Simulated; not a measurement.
# Neighbours in BaMg₂As₂, shell by shell

BaMg₂As₂ (space group P3̄m1, No. 164), a = 4.462 Å and c = 7.651 Å. Cell and atoms were relaxed with PBEsol.

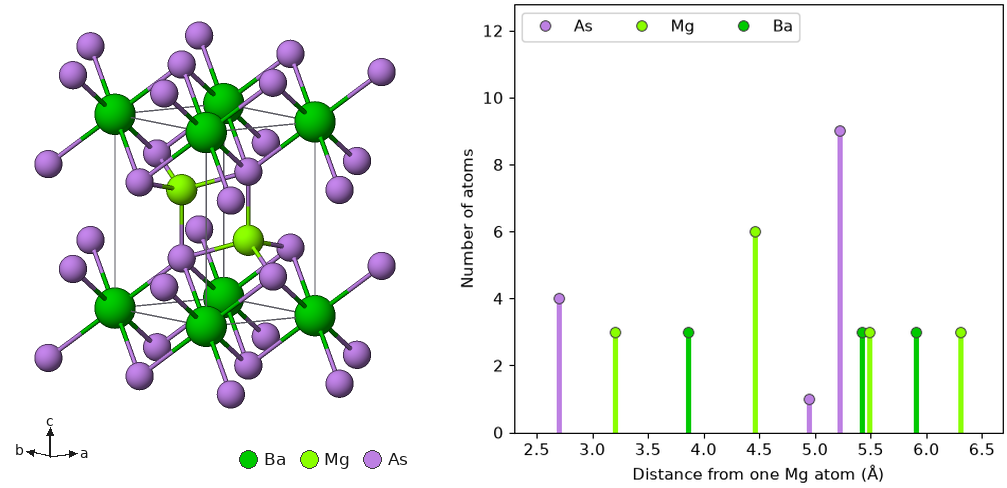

Counting outward from one Mg, the atoms come in shells: 4 As at 2.70 Å, 3 Mg at 3.20 Å, 3 Ba at 3.86 Å and 6 Mg at 4.46 Å. These are the distances at which a pair distribution function of the crystal peaks. The nearest other Mg atoms lie 3.20 Å away, 1.18 times as far as the first shell.

```
distance (Å)  element  atoms
       2.703       As      4
       3.199       Mg      3
       3.862       Ba      3
       4.462       Mg      6
       4.943       As      1
       5.219       As      9
       5.425       Ba      3
       5.491       Mg      3
       5.902       Ba      3
       6.305       Mg      3
```

The structure is taken as given: this run doesn't tell whether it is the form that the compound takes at room conditions.

Cost of the run (cell relaxation, PBEsol, BaMg2As2, 5 atoms, k-mesh 7×7×4, cutoff 420 eV): 51 s of wall time on 1 thread of Arm Neoverse V1, shared host.
